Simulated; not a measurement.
# The substitutional impurity Si_Zn in ZnO (P6_3mc) at charge +2

Wanted: the geometry of Si_Zn at charge +2 in ZnO (P6_3mc), and the states that it brings. We take a cell of 72 host atoms with 1 Zn taken out and 1 Si put in.

Main program and level: unnamed code; plane-wave PAW DFT, PBE; relaxation and single points of a defect supercell at fixed charge in a uniform background.

## (1) Set-up

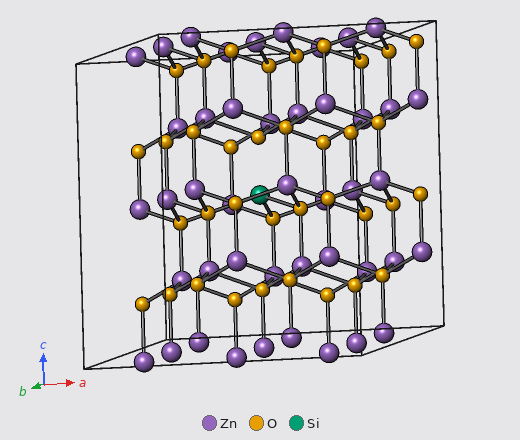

The cell as given, from a free direction (zinc purple, oxygen orange, silicon teal). Some periodic images of atoms are drawn too.

The cell holds 72 atoms: 35 Zn, 36 O and 1 Si. Its edges and angles: a = 9.840 Å, b = 9.840 Å, c = 10.588 Å, α = 90.0°, β = 90.0°, γ = 120.0°. It derives from ZnO (space group P6_3mc). Nearest the centre at fractional (0.444, 0.556, 0.001): Si34 at 0.00 Å, O16 at 2.00 Å, O48 at 2.00 Å, O40 at 2.00 Å, O35 at 2.01 Å, Zn13 at 3.25 Å, Zn45 at 3.25 Å, Zn9 at 3.25 Å. The cell carries charge +2.

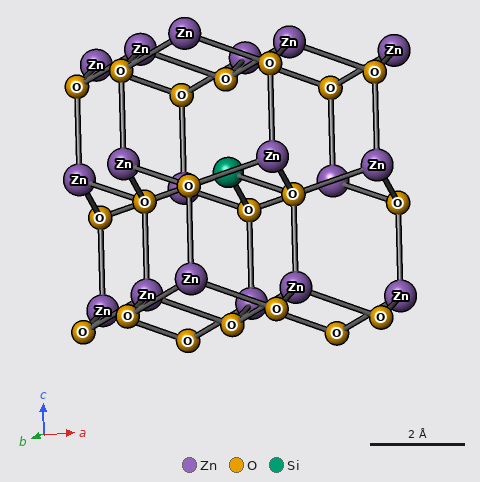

The atoms within 5 Å of the centre.

Structure file:

```xyz
72
Lattice="9.8399 0.0000 0.0000 -4.9199 8.5216 0.0000 0.0000 0.0000 10.5879" Properties=species:S:1:pos:R:3 pbc="T T T"
Zn    1.6400    0.9468    2.6547
Zn    0.0000    1.8937    0.0077
O     0.0000    1.8937    2.0146
O     1.6400    0.9468    4.6616
Zn    1.6400    0.9468    7.9487
Zn    0.0000    1.8937    5.3017
O     0.0000    1.8937    7.3085
O     1.6400    0.9468    9.9555
Zn    0.0000    3.7874    2.6547
Zn   -1.6400    4.7342    0.0077
O    -1.6400    4.7342    2.0146
O     0.0000    3.7874    4.6616
Zn    0.0000    3.7874    7.9487
Zn   -1.6400    4.7342    5.3017
O    -1.6400    4.7342    7.3085
O     0.0000    3.7874    9.9555
Zn   -1.6400    6.6279    2.6547
Zn   -3.2800    7.5747    0.0077
O    -3.2800    7.5747    2.0146
O    -1.6400    6.6279    4.6616
Zn   -1.6400    6.6279    7.9487
Zn   -3.2800    7.5747    5.3017
O    -3.2800    7.5747    7.3085
O    -1.6400    6.6279    9.9555
Zn    4.9199    0.9468    2.6547
Zn    3.2800    1.8937    0.0077
O     3.2800    1.8937    2.0146
O     4.9199    0.9468    4.6616
Zn    4.9199    0.9468    7.9487
Zn    3.2800    1.8937    5.3017
O     3.2800    1.8937    7.3085
O     4.9199    0.9468    9.9555
Zn    3.2800    3.7874    2.6547
Si    1.6400    4.7342    0.0077
O     1.6400    4.7342    2.0146
O     3.2800    3.7874    4.6616
Zn    3.2800    3.7874    7.9487
Zn    1.6400    4.7342    5.3017
O     1.6400    4.7342    7.3085
O     3.2800    3.7874    9.9555
Zn    1.6400    6.6279    2.6547
Zn    0.0000    7.5747    0.0077
O     0.0000    7.5747    2.0146
O     1.6400    6.6279    4.6616
Zn    1.6400    6.6279    7.9487
Zn    0.0000    7.5747    5.3017
O     0.0000    7.5747    7.3085
O     1.6400    6.6279    9.9555
Zn    8.1999    0.9468    2.6547
Zn    6.5599    1.8937    0.0077
O     6.5599    1.8937    2.0146
O     8.1999    0.9468    4.6616
Zn    8.1999    0.9468    7.9487
Zn    6.5599    1.8937    5.3017
O     6.5599    1.8937    7.3085
O     8.1999    0.9468    9.9555
Zn    6.5599    3.7874    2.6547
Zn    4.9199    4.7342    0.0077
O     4.9199    4.7342    2.0146
O     6.5599    3.7874    4.6616
Zn    6.5599    3.7874    7.9487
Zn    4.9199    4.7342    5.3017
O     4.9199    4.7342    7.3085
O     6.5599    3.7874    9.9555
Zn    4.9199    6.6279    2.6547
Zn    3.2800    7.5747    0.0077
O     3.2800    7.5747    2.0146
O     4.9199    6.6279    4.6616
Zn    4.9199    6.6279    7.9487
Zn    3.2800    7.5747    5.3017
O     3.2800    7.5747    7.3085
O     4.9199    6.6279    9.9555
```

Known beforehand: the electronic dielectric constant, (5.21, 5.21, 5.27), and the static one, (10.46, 10.46, 11.47), from a response run on this crystal (DFPT, PBE) at that run's own cell.

The cell's shortest repeat is 9.8 Å.

The run is spin-polarised, with the moment locked to 2 μB.

## (2) Geometry, PBE

Random displacements of about 0.03 Å break the site symmetry at the start, so that the relaxation can reach a distorted minimum if there is one. Forces are taken at the zone centre alone. The cell holds 2 electrons fewer than the neutral one, with a uniform background that keeps it neutral on the whole. The moment is locked at 2 μB to get this spin state; other moments, where tried, are runs of their own.

Contents of qp2_M2.relax_smeared/input.yaml:

```yaml
crystal:
  lattice:
    - [3.27996292, 0.0, 0.0]
    - [-1.63998146, 2.84053121, 0.0]
    - [0.0, 0.0, 5.29396839]
  atoms:
    - { symbol: Zn, position: [0.66666667, 0.33333333, 0.50145862] }
    - { symbol: Zn, position: [0.33333333, 0.66666667, 0.00145862] }
    - { symbol: O, position: [0.33333333, 0.66666667, 0.38054138] }
    - { symbol: O, position: [0.66666667, 0.33333333, 0.88054138] }
  supercell: [3, 3, 2]
  defects: [{ substitution: { at: 33, symbol: Si } }]
total_charge: 2
basis:
  ecutwfc: 420
  xc_grid: 2
hamiltonian:
  xc: pbe
  pseudopotentials: { kind: paw, paw: { folder: soft_1 } }
kpoints:
  mp_grid: { grid: [1, 1, 1] }
magnetization:
  spin_polarized: true
  initial_magnetization: 2
  spin_locking: { lock_magnetization: hard }
scf:
  occupations: { method: fermi_dirac, width: 0.01 }
  max_iter: 60
output:
  forces: true
  charged_corrections:
    epsilon: [5.21, 5.21, 5.27]
    static_epsilon: [10.46, 10.46, 11.47]
relax:
  f_tol: 0.008
  max_steps: 80
  random_displacement: { amplitude: 0.03, seed: 6 }
checkpoint:
  write: "../qp2_M2.relax_smeared.run"
  compress: false
  write_wavefunctions: true
  write_every: 100000
```

The run is started by

```
$ dft run input.yaml --threads 4 --pin off --max-ram 7536MiB --backend cpu --events-out ev --progress --plain --runs-dir out
```

Numbers of over 12 decimals in the logs are rounded to 6 here.

The program printed:

```text
[... repeated set-up lines and file paths are left out, and long positions are rounded to six places ...]
Engine: dft, aarch64-unknown-linux-gnu
Pseudopotentials: kind: paw
Pseudopotential: Zn, paw, valence charge 12, recommended cutoff 420 eV (normal), soft_1/Zn.paw
Pseudopotential: O, paw, valence charge 6, recommended cutoff 420 eV (normal), soft_1/O.paw
Pseudopotential: Si, paw, valence charge 4, recommended cutoff 420 eV (normal), soft_1/Si.paw
Functional definition: PBE
  parameter kappa = 0.804
  parameter beta = 0.066725
  exchange = pbe_x(kappa = kappa, mu = beta*pi^2/3)
  correlation = pbe_c(beta = beta)
Crystal: 72 atoms, lattice volume = 887.815 Å³
Basis set: ecut = 420 eV, 17399 PW (Γ), exchange–correlation on 144×144×144 points (8 copies of the dense FFT grid, shifted against one another)
Bands: 392, of which v1, the nominal top of the filled ones, is band 319 counted from 1 (318 counted from 0)
Symmetry: 1 space group operations
k-points: 1
Non-local potential: Zn, projectors of the file, l = 0: 2, l = 1: 2, l = 2: 3, l = 3: 1
Non-local potential: O, projectors of the file, l = 0: 2, l = 1: 2, l = 2: 1
Non-local potential: Si, projectors of the file, l = 0: 2, l = 1: 2, l = 2: 1
PAW form: soft (Blöchl's): semilocal exchange-correlation on the pseudo side does not see the compensation charge
PAW one-centre angular grid: Zn, 590 points (default); XC on 64 Gauss nodes
PAW one-centre angular grid: O, 110 points (default); XC on 64 Gauss nodes
PAW one-centre angular grid: Si, 110 points (default); XC on 64 Gauss nodes
Initial density: superposition of atomic densities (chi_scale 0.1, normalization cell, long waves kept (reshape's long-wave potential 0.24 eV rms))
Starting moments: Σ|m| = 2 μB on 72 of 72 sites
Initial wavefunctions: pseudopotential atomic-orbital guess
Functional: x = pbe(κ = 0.804, μ = 0.219515), c = pbe(β = 0.066725)
SCF iter   1: F=—  HF=-137282.035534 eV  |F-HF|=—  |Δ(HF+E_count)|=         —  Δρ=6.33e-2 (↑5.92e-2 ↓6.33e-2)  dr2=8.46e1  dr2_m=4.52e-2  M=2.000 μB ∫|m|=2.000 μB  β_m=0.30  ethr=3.10e-3  ⟨swp⟩=6.0  Hψ=3126  notcnv=0  defer=102
preconditioner: auto → Resta (q_TF=auto, 2.582 Å⁻¹)  ε∞=6.2  [insulator: Δε(μ)=1.197 eV  Ē_g=13.762 eV  σ=0.010 eV  W_gap=0.52  n_scr=242 (ndim 8)  ℏωp=31.5 eV  f_vac=0.001  D(μ)=57.71/eV (n_scr^D=598)  ε∞_Penn≈6.2]
spin=Collinear: Resta preconditioning applied to the charge; magnetization (m = ρ↑ − ρ↓) channel mixes plain (no charge-response kernel on spin).
SCF iter   2: F=—  HF=-137262.473478 eV  |F-HF|=—  |Δ(HF+E_count)|=    1.96e1  Δρ=3.13e-2 (↑2.90e-2 ↓3.13e-2)  dr2=2.61e1  dr2_m=2.04e-2  M=2.000 μB ∫|m|=2.000 μB  β_m=0.42  ethr=3.10e-3  ⟨swp⟩=2.0  Hψ=1486  notcnv=0  defer=128
SCF iter   3: F=—  HF=-137255.940121 eV  |F-HF|=—  |Δ(HF+E_count)|=    6.53e0  Δρ=1.02e-2 (↑9.53e-3 ↓1.02e-2)  dr2=5.16e0  dr2_m=4.93e-3  M=2.000 μB ∫|m|=2.003 μB  β_m=0.54  ethr=3.10e-3  ⟨swp⟩=3.0  Hψ=1482  notcnv=0  defer=128
SCF iter   4: F=—  HF=-137255.220124 eV  |F-HF|=—  |Δ(HF+E_count)|=   7.20e-1  Δρ=4.33e-3 (↑4.17e-3 ↓4.33e-3)  dr2=9.38e-1  dr2_m=3.19e-3  M=2.000 μB ∫|m|=2.009 μB  β_m=0.77  ethr=8.09e-4  ⟨swp⟩=3.0  Hψ=1414  notcnv=0  defer=134
SCF iter   5: F=—  HF=-137255.499261 eV  |F-HF|=—  |Δ(HF+E_count)|=   2.79e-1  Δρ=4.04e-3 (↑3.28e-3 ↓4.04e-3)  dr2=5.88e-1  dr2_m=3.05e-3  M=2.000 μB ∫|m|=2.015 μB  β_m=0.67  ethr=1.47e-4  ⟨swp⟩=3.0  Hψ=1560  notcnv=0  defer=134
SCF iter   6: F=—  HF=-137255.424011 eV  |F-HF|=—  |Δ(HF+E_count)|=   7.53e-2  Δρ=8.60e-4 (↑8.16e-4 ↓8.60e-4)  dr2=1.09e-1  dr2_m=1.12e-4  M=2.000 μB ∫|m|=2.019 μB  β_m=0.83  ethr=9.22e-5  ⟨swp⟩=3.0  Hψ=1302  notcnv=0  defer=134
SCF iter   7: F=—  HF=-137255.439278 eV  |F-HF|=—  |Δ(HF+E_count)|=   1.53e-2  Δρ=1.17e-3 (↑9.41e-4 ↓1.17e-3)  dr2=4.84e-2  dr2_m=4.23e-4  M=2.000 μB ∫|m|=2.020 μB  β_m=0.72  ethr=1.70e-5  ⟨swp⟩=3.5  Hψ=1241  notcnv=0  defer=134
SCF iter   8: F=—  HF=-137255.431549 eV  |F-HF|=—  |Δ(HF+E_count)|=   7.73e-3  Δρ=4.49e-4 (↑3.77e-4 ↓4.49e-4)  dr2=1.19e-2  dr2_m=6.82e-5  M=2.000 μB ∫|m|=2.022 μB  β_m=0.69  ethr=7.59e-6  ⟨swp⟩=3.0  Hψ=1270  notcnv=0  defer=134
SCF iter   9: F=—  HF=-137255.429077 eV  |F-HF|=—  |Δ(HF+E_count)|=   2.47e-3  Δρ=1.96e-4 (↑1.88e-4 ↓1.96e-4)  dr2=3.78e-3  dr2_m=3.94e-6  M=2.000 μB ∫|m|=2.023 μB  β_m=0.85  ethr=1.87e-6  ⟨swp⟩=2.0  Hψ=1354  notcnv=0  defer=134
SCF iter  10: F=—  HF=-137255.429390 eV  |F-HF|=—  |Δ(HF+E_count)|=   3.13e-4  Δρ=1.94e-4 (↑1.79e-4 ↓1.94e-4)  dr2=1.52e-3  dr2_m=3.12e-6  M=2.000 μB ∫|m|=2.023 μB  β_m=0.73  ethr=5.92e-7  ⟨swp⟩=2.0  Hψ=1389  notcnv=0  defer=134
SCF iter  11: F=—  HF=-137255.429479 eV  |F-HF|=—  |Δ(HF+E_count)|=   8.90e-5  Δρ=8.81e-5 (↑8.81e-5 ↓8.07e-5)  dr2=4.53e-4  dr2_m=2.86e-6  M=2.000 μB ∫|m|=2.023 μB  β_m=0.73  ethr=2.38e-7  ⟨swp⟩=2.0  Hψ=1292  notcnv=0  defer=134
SCF iter  12: F=—  HF=-137255.429509 eV  |F-HF|=—  |Δ(HF+E_count)|=   3.00e-5  Δρ=5.15e-5 (↑5.15e-5 ↓4.89e-5)  dr2=1.58e-4  dr2_m=4.27e-7  M=2.000 μB ∫|m|=2.023 μB  β_m=0.74  ethr=7.10e-8  ⟨swp⟩=2.0  Hψ=1214  notcnv=0  defer=134
SCF iter  13: F=—  HF=-137255.429534 eV  |F-HF|=—  |Δ(HF+E_count)|=   2.57e-5  Δρ=4.02e-5 (↑3.82e-5 ↓4.02e-5)  dr2=5.86e-5  dr2_m=7.17e-8  M=2.000 μB ∫|m|=2.023 μB  β_m=0.69  ethr=2.47e-8  ⟨swp⟩=2.0  Hψ=1217  notcnv=0  defer=134
SCF iter  14: F=—  HF=-137255.429538 eV  |F-HF|=—  |Δ(HF+E_count)|=   3.85e-6  Δρ=1.28e-5 (↑1.13e-5 ↓1.28e-5)  dr2=1.13e-5  dr2_m=6.83e-8  M=2.000 μB ∫|m|=2.023 μB  β_m=0.69  ethr=9.19e-9  ⟨swp⟩=2.0  Hψ=1216  notcnv=0  defer=134
SCF iter  15: F=—  HF=-137255.429538 eV  |F-HF|=—  |Δ(HF+E_count)|=   1.19e-7  Δρ=7.97e-6 (↑7.97e-6 ↓7.51e-6)  dr2=4.52e-6  dr2_m=5.06e-8  M=2.000 μB ∫|m|=2.023 μB  β_m=0.78  ethr=1.78e-9  ⟨swp⟩=2.0  Hψ=1281  notcnv=0  defer=134
SCF iter  16: F=—  HF=-137255.429538 eV  |F-HF|=—  |Δ(HF+E_count)|=   1.40e-7  Δρ=5.37e-6 (↑4.54e-6 ↓5.37e-6)  dr2=1.62e-6  dr2_m=4.91e-9  M=2.000 μB ∫|m|=2.023 μB  β_m=0.76  ethr=7.08e-10  ⟨swp⟩=2.0  Hψ=1248  notcnv=0  defer=134
SCF iter  17: F=-137255.429538 eV  HF=-137255.429538 eV  |F-HF|=2.97e-7  |Δ(HF+E_count)|=   9.40e-8  Δρ=3.28e-6 (↑3.09e-6 ↓3.28e-6)  dr2=5.63e-7  dr2_m=3.57e-9  M=2.000 μB ∫|m|=2.023 μB  ethr=2.51e-10  ⟨swp⟩=3.0  Hψ=1995  notcnv=0
SCF 1 converged in 17 iterations: F = -137255.429538 eV  dr2 = 5.63e-7
  greatest PAW one-centre occupation: 0.988 electrons in one spin orbital (limit 2), on the Zn atom at site 1 (counted from 0), in its partial waves of l = 2
relax step   1: F+E_penalty+E_count = -137255.42953804 eV  Δ(F+E_penalty+E_count) = +0.000e0 eV  max|allowed force component| = 3.605e0 eV/Å  Δτ_max = 0.0000 Å  (17 SCF iters, dr2 threshold 1.60e-6 eV, accepted)
[... the SCF cycles and remarks between the steps are left out from here to the last step ...]
relax step   2: F+E_penalty+E_count = -137257.26589870 eV  Δ(F+E_penalty+E_count) = -1.836e0 eV  max|allowed force component| = 3.498e0 eV/Å  Δτ_max = 0.1169 Å  (8 SCF iters, dr2 threshold 1.00e-4 eV, accepted)
relax step   3: F+E_penalty+E_count = -137259.28348660 eV  Δ(F+E_penalty+E_count) = -2.018e0 eV  max|allowed force component| = 5.717e-1 eV/Å  Δτ_max = 0.1950 Å  (9 SCF iters, dr2 threshold 1.00e-4 eV, accepted)
relax step   4: F+E_penalty+E_count = -137259.33584915 eV  Δ(F+E_penalty+E_count) = -5.236e-2 eV  max|allowed force component| = 2.722e-1 eV/Å  Δτ_max = 0.0703 Å  (10 SCF iters, dr2 threshold 2.04e-5 eV, accepted)
relax step   5: F+E_penalty+E_count = -137259.37670362 eV  Δ(F+E_penalty+E_count) = -4.085e-2 eV  max|allowed force component| = 3.720e-2 eV/Å  Δτ_max = 0.0379 Å  (10 SCF iters, dr2 threshold 4.63e-6 eV, accepted)
relax step   6: F+E_penalty+E_count = -137259.37758506 eV  Δ(F+E_penalty+E_count) = -8.814e-4 eV  max|allowed force component| = 4.901e-2 eV/Å  Δτ_max = 0.0059 Å  (10 SCF iters, accepted)
relax step   7: F+E_penalty+E_count = -137259.37763772 eV  Δ(F+E_penalty+E_count) = -5.266e-5 eV  max|allowed force component| = 2.480e-2 eV/Å  Δτ_max = 0.0042 Å  (8 SCF iters, dr2 threshold 1.50e-7 eV, accepted)
relax step   8: F+E_penalty+E_count = -137259.37766336 eV  Δ(F+E_penalty+E_count) = -2.564e-5 eV  max|allowed force component| = 6.177e-4 eV/Å  Δτ_max = 0.0016 Å  (6 SCF iters, dr2 threshold 1.58e-7 eV, accepted)
iter 1 solved again at ethr=1.79e-11 eV; its pass at ethr=3.10e-3 eV (dr2=1.14e-7 eV) is discarded
SCF iter   1: F=—  HF=-137259.377663 eV  |F-HF|=—  |Δ(HF+E_count)|=         —  Δρ=9.16e-7 (↑9.16e-7 ↓8.74e-7)  dr2=1.14e-7  dr2_m=3.22e-10  M=2.000 μB ∫|m|=2.006 μB  β_m=0.30  ethr=1.79e-11  ⟨swp⟩=1.0  Hψ=2176  notcnv=0  defer=128
SCF iter   2: F=—  HF=-137259.377663 eV  |F-HF|=—  |Δ(HF+E_count)|=   2.44e-9  Δρ=6.21e-7 (↑6.21e-7 ↓5.92e-7)  dr2=8.94e-8  dr2_m=2.55e-10  M=2.000 μB ∫|m|=2.006 μB  β_m=0.59  ethr=1.79e-11  ⟨swp⟩=1.0  Hψ=656  notcnv=0  defer=128
SCF iter   3: F=-137259.377663 eV  HF=-137259.377663 eV  |F-HF|=4.20e-8  |Δ(HF+E_count)|=   3.11e-9  Δρ=4.49e-7 (↑3.88e-7 ↓4.49e-7)  dr2=4.88e-8  dr2_m=1.51e-10  M=2.000 μB ∫|m|=2.006 μB  ethr=1.00e-11  ⟨swp⟩=2.0  Hψ=1838  notcnv=0
SCF 9 converged in 3 iterations: F = -137259.377663 eV  dr2 = 4.88e-8
relax step   9: F+E_penalty+E_count = -137259.37766340 eV  Δ(F+E_penalty+E_count) = -4.467e-8 eV  max|allowed force component| = 6.070e-4 eV/Å  Δτ_max = 0.0000 Å  (3 SCF iters, accepted)
NSCF: frozen V_eff on 1 k-points
the band table was solved once a step of the walk had ended and its energy, with any forces and stress, was formed, with the checks that follow a solve (2657 applications of the Hamiltonian). They found nothing against the state; [...]
SCF converged after 3 iterations
Magnetization: 2.0000 μB (320.0000 up, 318.0000 down)
Absolute magnetization: 2.0087 μB (∫|ρ↑−ρ↓|, with the PAW one-centre terms)
Spin contamination: 0.0003 ħ² per cell (⟨S²⟩ above its minimum at these occupations)
Per-site moments (μB) at R_I (Å): [(0.00994416, 0.824167), (0.00522035, 0.813592), (0.017613, 0.814041), [... 69 left out ...]
Free energy (F): -137259.377663 eV
Harris-Foulkes:  -137259.377663 eV  (|F-HF|=4.20e-8)
Internal energy: -137259.363800 eV  (E = F + TS)
E sigma→0 (E₀):  -137259.370732 eV
Entropy (-TS):   -0.013864 eV (-0.193 meV/atom)
Fermi energy:    6.989202 (↑ 8.594570, ↓ 6.651227) eV
--- Per-component energies (eV) ---
  E_band       = 820.598027
  E_kinetic    = 11179.213309
  E_local      = -79457.146649  (includes V_loc(G=0)·N_el)
  E_nonlocal   = 30774.829459
  E_hartree    = 29876.956857
  E_xc         = -5322.068069
  E_vxc        = -5048.405561  (∫ρ·V_xc dr)
  E_paw        = -72866.692018  (= ΣΔE_a)
  E_vpaw       = -16381.825790  (= ΣTr[D̂ρ^β])
  E_aug_tail   = 0.018061  (compensation charges beyond the density's cutoff)
  E_ewald      = -51444.474750
  E_smearing   = -0.013864  (= −TS)
  E_closure    = 0.000000  (closes the sum)
  E_deformation_potential = 27.098925  (in the stress; not in F)
  Σ components = -137259.377663   (vs F -137259.377663, Δ=0.00e0)
--- Forces (eV/Å), atoms counted from 1 ---
  atom   1  Zn     0.00000438     0.00011982    -0.00016279
  atom   2  Zn     0.00005521    -0.00013265     0.00023102
  [... 6 atoms left out ...]
  atom   9  Zn    -0.00003670    -0.00003946     0.00009443
  [... 3 atoms left out ...]
  atom  13  Zn    -0.00019617    -0.00013456     0.00019376
  [... 2 atoms left out ...]
  atom  16  O      0.00052499     0.00032364    -0.00044400
  [... 17 atoms left out ...]
  atom  34  Si     0.00001388     0.00002214    -0.00017972
  atom  35  O     -0.00005243     0.00004570     0.00008068
  [... 1 atom left out ...]
  atom  37  Zn     0.00020148    -0.00010201     0.00013561
  [... 2 atoms left out ...]
  atom  40  O     -0.00055358     0.00021344    -0.00037510
  atom  41  Zn    -0.00000754     0.00003440     0.00008810
  [... 3 atoms left out ...]
  atom  45  Zn    -0.00000824     0.00024123     0.00020657
  [... 2 atoms left out ...]
  atom  48  O      0.00006756    -0.00060699    -0.00042693
  [... 24 atoms left out ...]
  max |Σ_I F_I| component: 1.57e-4 eV/Å
--- Charged-cell corrections in eV (Makov–Payne, q = +2.000 e, ε = [10.460, 10.460, 11.470]) ---
  F (periodic)     = -137259.377663  (uncorrected; the corrections below are reported, never added to it)
  E_corr1          = +0.791978  (monopole, q²α_M/2ε̄L, of the cell on which ε is isotropic)
  F Makov-Payne    = -137258.585685  (F + E_corr1; no measured alignment; for a localised charge, not one spread in a band: unchecked)
  no potential alignment in this run, which stands beside a crystal: run the host's input off dft write-host-input, and read the two finished runs by dft place-levels (neither reads a slab, a wire or a sheet, whose cell leaves a vacuum)
--- Band table (eV) ---
  k-point 0 ↑: bands = ["-12.6466", "-11.5011", "-11.5011", "-11.4919", [... 384 left out ...] "15.4498", "15.5183", "15.5183", "15.7483"]
  k-point 0 ↓: bands = ["-12.6339", "-11.4895", "-11.4895", "-11.4786", [... 384 left out ...] "15.5003", "15.5671", "15.5672", "15.7886"]
--- Relaxed structure (9 steps of the walk, 9 accepted, 0 SCFs on fresh bases) ---
  F+E_penalty+E_count = -137259.37766340 eV   max|allowed force component| = 6.070e-4 eV/Å
  atoms:
    - { symbol: Zn, position: [0.222079, 0.109925, 0.252419] }
    - { symbol: Zn, position: [0.110201, 0.216103, 0.002347] }
    [... 6 atoms left out ...]
    - { symbol: Zn, position: [0.216677, 0.441436, 0.249365] }
    [... 3 atoms left out ...]
    - { symbol: Zn, position: [0.224974, 0.445584, 0.746736] }
    [... 2 atoms left out ...]
    - { symbol: O, position: [0.258213, 0.462203, 0.949250] }
    [... 17 atoms left out ...]
    - { symbol: Si, position: [0.444887, 0.555540, 0.000805] }
    - { symbol: O, position: [0.444887, 0.555539, 0.159569] }
    [... 1 atom left out ...]
    - { symbol: Zn, position: [0.554843, 0.445583, 0.746738] }
    [... 2 atoms left out ...]
    - { symbol: O, position: [0.538225, 0.462205, 0.949248] }
    - { symbol: Zn, position: [0.558992, 0.783750, 0.249365] }
    [... 3 atoms left out ...]
    - { symbol: Zn, position: [0.554844, 0.775453, 0.746735] }
    [... 2 atoms left out ...]
    - { symbol: O, position: [0.538222, 0.742213, 0.949249] }
    [... 24 atoms left out ...]
```

Elapsed: 5.3 min, on 4 threads of Arm Neoverse N1, shared host; peak memory 2.3 GiB; 21 min of CPU time.

(Continued in part 2 of 2.)

[Logs are printed without paths, hosts, clocks, repeated set-up lines and the standing remarks that a program may print on its own settings, such as how far it seeks lower states.]

[Hosts, paths, dates, database ids (printed as entryN), source tags and the programs' standing remarks are cut or masked in the printed files.]

[A defect's name tells the site on which it was built; relaxed atoms can leave that site.]

[For some hosts the program warned that the k-mesh of the response run may be too coarse for force constants and the static dielectric constant; such warnings are not shown here.]
